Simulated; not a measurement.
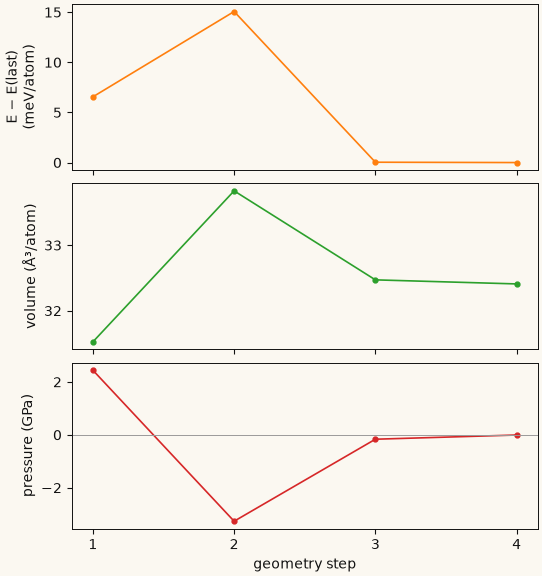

History of a geometry optimisation. Atoms and cell relax. A closing SCF on a freshly chosen basis isn't drawn.

```
crystal:
  lattice:
    - [0.0, 3.159, 3.159]
    - [3.159, 0.0, 3.159]
    - [3.159, 3.159, 0.0]
  atoms:
    - { symbol: Th, position: [0.0, 0.0, 0.0] }
    - { symbol: Sb, position: [0.5, 0.5, 0.5] }
kpoints:
  mp_grid: { grid: [9, 9, 9] }
scf:
  occupations: { method: fermi_dirac, width: 0.05 }
hamiltonian:
  xc: r2scan
  pseudopotentials: { kind: all_electron, lapw: { basis_error: 0.001 } }
output:
  forces: true
  stress: true
relax:
  f_tol: 0.005
  max_steps: 80
  cell: {}
```

Launched with:
```bash
dft run input.yaml --threads 1 --pin off --max-ram 2048MiB --backend cpu --events-out ev --progress --plain --runs-dir out
```

> How did it end, and what did it gain?

The optimisation met its thresholds at geometry 4, counting the start as the first. The energy fell by about 6.6 meV/atom from the first step to the last. Step 2 went uphill and was rejected by the line search. All forces vanish by symmetry, so only the cell moves.

> What happens to the cell?

The volume grows from 31.5 to 32.4 Å³ per atom (+3 %), overshooting to 33.8 at step 2, as the pressure goes from 2.4 GPa to about 0 GPa. The start was compressed.

The run behind this (2 atoms in its input) needed 25 s on one thread (processor not recorded). The program was a development build.
